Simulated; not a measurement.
# CaSnF₆: simulated valence spectra at two photon energies

CaSnF₆ (space group Fm3̄m, No. 225), a = 8.438 Å. Calculated with the r²SCAN functional (a plane-wave cutoff of 500 eV and 6 × 6 × 6 k-points); the density of states was taken on 8 × 8 × 8 k-points. Each shell's density of states is weighted with its atomic cross section and broadened (Gaussian of 0.2 eV, Lorentzian of 0.2 eV growing by 0.03 eV per eV of depth).

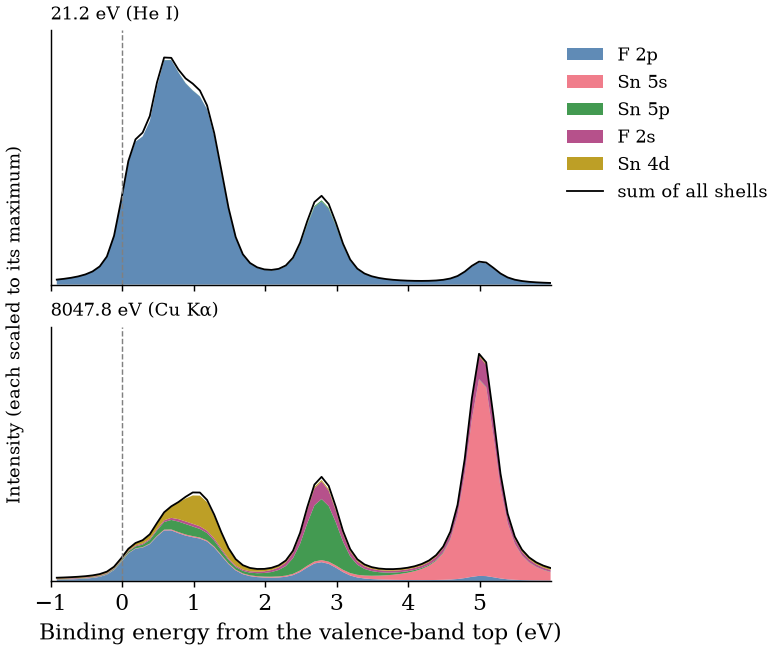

At 21.2 eV the plotted intensity is nearly all F 2p (98 %). At 8047.8 eV the plotted intensity is a mix of Sn 5s (39 %), F 2p (25 %) and Sn 5p (16 %). The share of Sn 5s grows the most on going to the higher photon energy. Between 21.2 and 8047.8 eV the cross section per electron falls by a factor of 9.7 × 10⁶ for F 2p and of 380 for Sn 5s. Other strong lines lie outside the plot: Ca 3p at 16.8 eV (with 8047.8 eV photons), Sn 4d at 18.4 eV (with 8047.8 eV photons) and F 2s at 21.2 eV (with 8047.8 eV photons). Measured levels of such inner shells lie deeper. Spin–orbit coupling, left out here, splits the Sn 4d line.

Measured spectra hold satellites and a background too, and their peaks are shifted by self-energy effects. The run says nothing on whether this crystal structure is the stable one.

Run time: 6.4 s on 4 threads of AMD EPYC 9R45 (Zen 5), shared host (SCF, states at listed k-points, bands and DOS, r2SCAN, CaSnF6, 8 atoms, k-mesh 6×6×6, cutoff 500 eV, dense mesh 8×8×8).
